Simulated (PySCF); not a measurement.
## Run report: GeP (charge −1), single-point calculation

System: GeP, charge −1.
Method: UKS-camb3lyp/6-31g (PySCF 2.14.0).

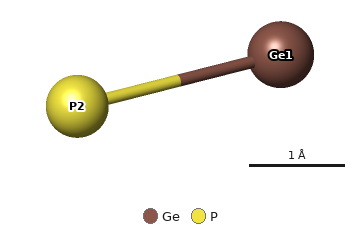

The input geometry (ball-and-stick view, seen at a tilt; atoms are numbered from 1 in the order of the input). Sticks mark near contacts. Bond lengths as drawn: Ge–P 2.44 Å.

The input:
```python
from pyscf import gto, dft, scf

mol = gto.M(
    atom='Ge 0 0 0; P 0 0 2.441',
    basis='6-31g',
    charge=-1,
    spin=0,
    verbose=4,
)
mf = dft.UKS(mol, xc='camb3lyp')
mf = scf.addons.smearing_(mf, sigma=0.001, method='fermi')
mf.kernel()
mf.dip_moment()
print('orbital energies (hartree):', [e[max(0, n-3):n+3].round(4) for e, n in zip(mf.mo_energy, mol.nelec)])
```

Launch command:
```bash
OMP_NUM_THREADS=1 python input.py
```

Log:
```
PySCF version 2.14.0

[INPUT] verbose = 4
[INPUT] num. atoms = 2
[INPUT] num. electrons = 48
[INPUT] charge = -1
[INPUT] spin (= nelec alpha-beta = 2S) = 0
[INPUT] symmetry False subgroup None
[INPUT] Mole.unit = angstrom
[INPUT] Symbol           X                Y                Z      unit          X                Y                Z       unit  Magmom
[INPUT]  1 Ge     0.000000000000   0.000000000000   0.000000000000 AA    0.000000000000   0.000000000000   0.000000000000 Bohr   0.0
[INPUT]  2 P      0.000000000000   0.000000000000   2.441000000000 AA    0.000000000000   0.000000000000   4.612821470063 Bohr   0.0

nuclear repulsion = 104.057788300533
number of shells = 18
number of NR pGTOs = 136
number of NR cGTOs = 40
basis = 6-31g
ecp = {}

******** <class 'pyscf.scf.smearing.SmearingUKS'> ********
method = SmearingUKS
initial guess = minao
damping factor = 0
level_shift factor = 0
DIIS = <class 'pyscf.scf.diis.CDIIS'>
diis_start_cycle = 1
diis_space = 8
diis_damp = 0
SCF conv_tol = 1e-09
SCF conv_tol_grad = None
SCF max_cycles = 50
direct_scf = True
direct_scf_tol = 1e-13
number electrons alpha = 24  beta = 24
XC library pyscf.dft.libxc version 7.0.0
    S. Lehtola, C. Steigemann, M. J.T. Oliveira, and M. A.L. Marques.,  SoftwareX 7, 1–5 (2018)
XC functionals = camb3lyp
    T. Yanai, D. P. Tew, and N. C. Handy.,  Chem. Phys. Lett. 393, 51 (2004)
radial grids:
    Treutler-Ahlrichs [JCP 102, 346 (1995); DOI:10.1063/1.469408] (M4) radial grids

becke partition: Becke, JCP 88, 2547 (1988); DOI:10.1063/1.454033
pruning grids: <function nwchem_prune>
grids dens level: 3
symmetrized grids: False
atomic radii adjust function: <function treutler_atomic_radii_adjust>
small_rho_cutoff = 0
Set gradient conv threshold to 3.16228e-05
tot grids = 39824
init E= -2417.15172639192
    sigma = 0.001  Optimized mu = -0.187647042943  entropy = -0
    Total E(T) = -2417.89392574469  Free energy = -2417.89392574469  E0 = -2417.89392574469
cycle= 1 E= -2417.89392574469  delta_E= -0.742  |g|= 0.568  |ddm|= 1.15
    sigma = 0.001  Optimized mu = 0.111381369077  entropy = -0
    Total E(T) = -2416.88223334072  Free energy = -2416.88223334072  E0 = -2416.88223334072
cycle= 2 E= -2416.88223334072  delta_E= 1.01  |g|= 1.45  |ddm|= 2.11
    sigma = 0.001  Optimized mu = 0.0985609228214  entropy = -0
    Total E(T) = -2418.08169104314  Free energy = -2418.08169104314  E0 = -2418.08169104314
cycle= 3 E= -2418.08169104314  delta_E= -1.2  |g|= 0.116  |ddm|= 1.75
    sigma = 0.001  Optimized mu = 0.0300854619357  entropy = -0
    Total E(T) = -2418.08604638808  Free energy = -2418.08604638808  E0 = -2418.08604638808
cycle= 4 E= -2418.08604638808  delta_E= -0.00436  |g|= 0.046  |ddm|= 0.123
    sigma = 0.001  Optimized mu = 0.0326492735496  entropy = -0
    Total E(T) = -2418.08684076268  Free energy = -2418.08684076268  E0 = -2418.08684076268
cycle= 5 E= -2418.08684076268  delta_E= -0.000794  |g|= 0.00591  |ddm|= 0.0354
    sigma = 0.001  Optimized mu = 0.0370366880435  entropy = -0
    Total E(T) = -2418.08686655364  Free energy = -2418.08686655364  E0 = -2418.08686655364
cycle= 6 E= -2418.08686655364  delta_E= -2.58e-05  |g|= 0.00204  |ddm|= 0.0143
    sigma = 0.001  Optimized mu = 0.0363987399021  entropy = -0
    Total E(T) = -2418.08686966312  Free energy = -2418.08686966312  E0 = -2418.08686966312
cycle= 7 E= -2418.08686966312  delta_E= -3.11e-06  |g|= 0.00249  |ddm|= 0.00651
    sigma = 0.001  Optimized mu = 0.0365766614279  entropy = -0
    Total E(T) = -2418.08687234791  Free energy = -2418.08687234791  E0 = -2418.08687234791
cycle= 8 E= -2418.08687234791  delta_E= -2.68e-06  |g|= 0.00133  |ddm|= 0.0034
    sigma = 0.001  Optimized mu = 0.0366230109193  entropy = -0
    Total E(T) = -2418.08687307673  Free energy = -2418.08687307673  E0 = -2418.08687307673
cycle= 9 E= -2418.08687307673  delta_E= -7.29e-07  |g|= 0.000398  |ddm|= 0.00122
    sigma = 0.001  Optimized mu = 0.036655199437  entropy = -0
    Total E(T) = -2418.0868731504  Free energy = -2418.0868731504  E0 = -2418.0868731504
cycle= 10 E= -2418.0868731504  delta_E= -7.37e-08  |g|= 1.86e-05  |ddm|= 0.000432
    sigma = 0.001  Optimized mu = 0.0366545778593  entropy = -0
    Total E(T) = -2418.08687315212  Free energy = -2418.08687315212  E0 = -2418.08687315212
cycle= 11 E= -2418.08687315212  delta_E= -1.72e-09  |g|= 1.38e-05  |ddm|= 7.28e-05
    sigma = 0.001  Optimized mu = 0.0366525929475  entropy = -0
    Total E(T) = -2418.08687314666  Free energy = -2418.08687314666  E0 = -2418.08687314666
cycle= 12 E= -2418.08687314666  delta_E= 5.46e-09  |g|= 9.76e-06  |ddm|= 0.000277
    sigma = 0.001  Optimized mu = 0.0366522007813  entropy = -0
    Total E(T) = -2418.08687314395  Free energy = -2418.08687314395  E0 = -2418.08687314395
cycle= 13 E= -2418.08687314395  delta_E= 2.71e-09  |g|= 8.29e-07  |ddm|= 0.00037
    sigma = 0.001  Optimized mu = 0.0366519698016  entropy = -0
    Total E(T) = -2418.08687314395  Free energy = -2418.08687314395  E0 = -2418.08687314395
cycle= 14 E= -2418.08687314395  delta_E=    0  |g|= 3.71e-07  |ddm|= 1.03e-05
    sigma = 0.001  Optimized mu = 0.0366520228291  entropy = -0
    Total E(T) = -2418.08687314395  Free energy = -2418.08687314395  E0 = -2418.08687314395
```

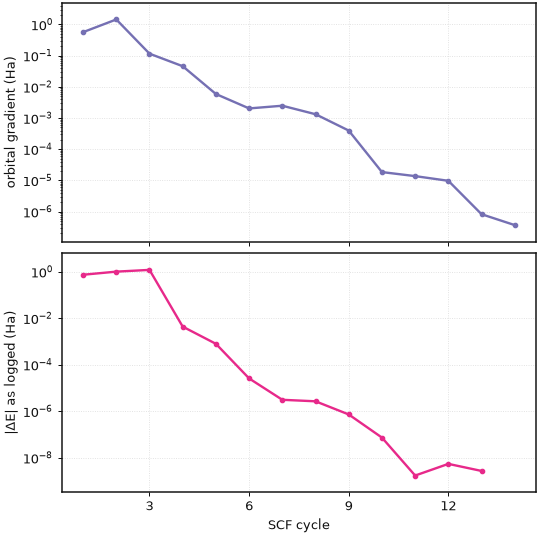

Convergence of the self-consistent field: orbital gradient and size of the energy change against the SCF cycle. The residual comes down, with one marked jump up, by a factor of about 2.5, at step 2.

```
Extra cycle  E= -2418.08687314395  delta_E= -4.55e-13  |g|= 3.97e-07  |ddm|= 1.76e-06
converged SCF energy = -2418.08687314395  <S^2> = 5.1230131e-12  2S+1 = 1

WARN: System has nonzero charge -1; the dipole moment is origin-dependent.
Location of origin: [0. 0. 0.]

Dipole moment(X, Y, Z, Debye): -0.00000, -0.00000, -7.17794
orbital energies (hartree): [array([-0.0703, -0.0482, -0.0482,  0.1468,  0.1468,  0.2323]), array([-0.0703, -0.0482, -0.0482,  0.1468,  0.1468,  0.2323])]
```

Results in brief:

| quantity | value |
| --- | --- |
| outcome | converged |
| SCF energy | −2418.086873 hartree |
| hardware | 1 CPU thread, shared host |
| wall time | 6.5 s |

Hardware used: one thread of Arm Neoverse V2. The machine was shared with other jobs.
